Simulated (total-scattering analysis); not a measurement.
# Which pairs make the peaks of G(r)? The case of amorphous ZnSe

The sample is amorphous ZnSe at 300 K, 2400 atoms in a periodic box. The method: classical molecular dynamics, Stillinger-Weber II-VI potential (Zhou et al., Phys. Rev. B 88, 085309 (2013)). The density is 4.89 g/cm³. All curves are averages over 8.0 ps. How it was made: 2400 atoms placed at random at 5.1 g/cm³, melted at 2600 K for 8 ps, cooled at 200 K/ps. So fast a quench leaves no time for crystals.

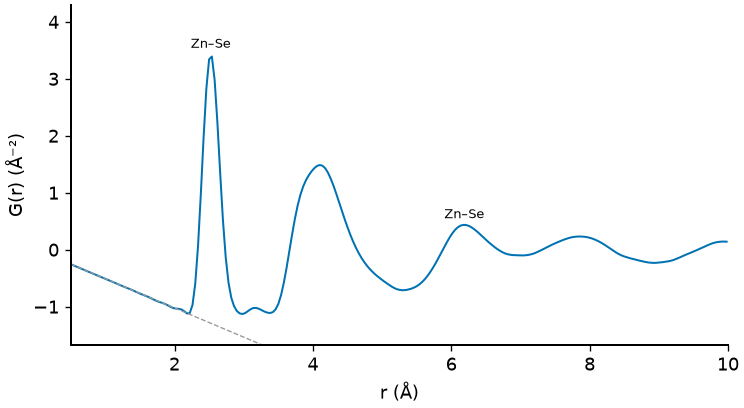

Here the peak at 2.52 Å comes mainly from Zn–Se pairs and that at 6.19 Å from Zn–Se pairs. Each Zn has 3.7 Se neighbours up to 3.12 Å, the first minimum of that pair's own function. The dashed line is −4πρ₀r, with 0.0408 atoms per Å³; G(r) runs along it at small r, where there are no pairs. The curve includes the broadening of a measurement up to Q = 25 Å⁻¹ with a Lorch window. It is the one for X-rays.

Values given without a source come from calculations.

The run (LAMMPS, dynamics of 33700 steps in all, ZnSe, 2400 atoms) took 1.7 min on 1 thread of AMD EPYC 9R45 (Zen 5), shared host.
